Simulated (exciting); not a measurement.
Consider Pt.

Input

```
import subprocess
import xml.etree.ElementTree as ET
from ase.io import read
from ase.units import Bohr

atoms = read("Pt.cif")
rmt = {'Pt': 2.3}  # bohr
tasks = """
<groundstate do="fromscratch" ngridk="12 12 12" rgkmax="8" gmaxvr="14" lmaxapw="10" lmaxmat="10" lmaxvr="8" xctype="LDA_PZ" stype="Fermi Dirac" swidth="0.00036749" nempty="12" ValenceRelativity="iora*" epsengy="1e-05" epspot="1e-05" maxscl="60" outputlevel="normal"/>
<properties>
  <chargedensityplot>
    <plot3d>
      <box grid="14 14 14">
        <origin coord="0 0 0"/>
        <point coord="1 0 0"/>
        <point coord="0 1 0"/>
        <point coord="0 0 1"/>
      </box>
    </plot3d>
  </chargedensityplot>
  <elfplot>
    <plot3d>
      <box grid="14 14 14">
        <origin coord="0 0 0"/>
        <point coord="1 0 0"/>
        <point coord="0 1 0"/>
        <point coord="0 0 1"/>
      </box>
    </plot3d>
  </elfplot>
  <exccplot>
    <plot3d>
      <box grid="14 14 14">
        <origin coord="0 0 0"/>
        <point coord="1 0 0"/>
        <point coord="0 1 0"/>
        <point coord="0 0 1"/>
      </box>
    </plot3d>
  </exccplot>
</properties>
"""

root = ET.Element("input")
ET.SubElement(root, "title").text = "Pt"
structure = ET.SubElement(root, "structure", speciespath="./", tshift="false")
crystal = ET.SubElement(structure, "crystal", scale="1.0")
for vector in atoms.cell / Bohr:
    ET.SubElement(crystal, "basevect").text = " ".join(f"{x:.12f}" for x in vector)
symbols = atoms.get_chemical_symbols()
for element in dict.fromkeys(symbols):
    species = ET.SubElement(structure, "species", speciesfile=element + ".xml", rmt=str(rmt[element]))
    for symbol, position in zip(symbols, atoms.get_scaled_positions(wrap=False)):
        if symbol == element:
            ET.SubElement(species, "atom", coord=" ".join(f"{x:.12f}" for x in position))
root.extend(ET.fromstring("<tasks>" + tasks + "</tasks>"))
ET.indent(root)
ET.ElementTree(root).write("input.xml")
subprocess.run(["exciting_smp"], check=True)
```

Launched as:

```sh
OMP_NUM_THREADS=1 python run_exciting.py
```

Below, planes, directions and counts refer to the conventional cell (a = 3.92 Å, b = 3.92 Å, c = 3.92 Å, α = 90.00°, β = 90.00°, γ = 90.00°).

Space group Fm-3m.

The calculation used exciting Kohn-Sham DFT of a periodic cell, LDA-PZ, all-electron LAPW+lo, shipped species files (exciting).

> What can the converged electron density and electron localisation function tell about the bonding?

Pt–Pt (2.77 Å): ρ at the midpoint is about 0.39 e/Å³; the ELF is about 0.30 at the midpoint (no shared electron pair shows on this line).

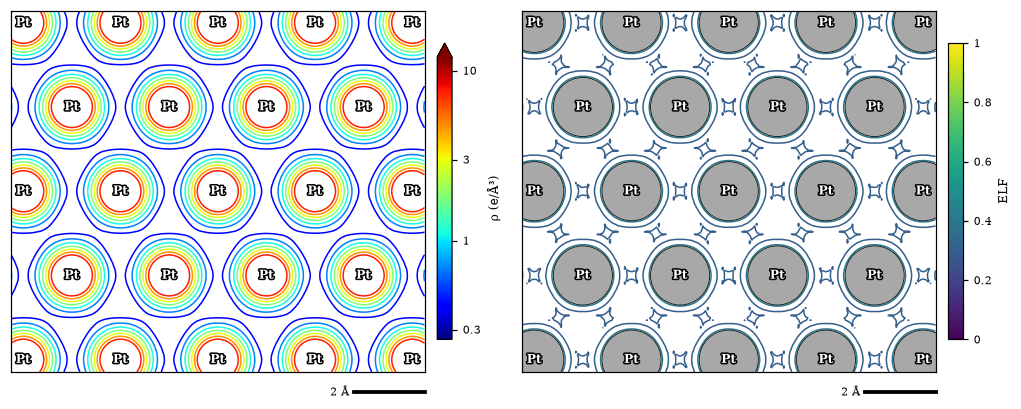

Computed electron density and electron localisation function on the (111) plane of the conventional cell, in this order. Grey discs cover the atomic cores in the ELF map. 

The exciting run behind this took 68 s of wall time on one thread of Intel Xeon Platinum 8488C (Sapphire Rapids). The host was shared with other jobs.
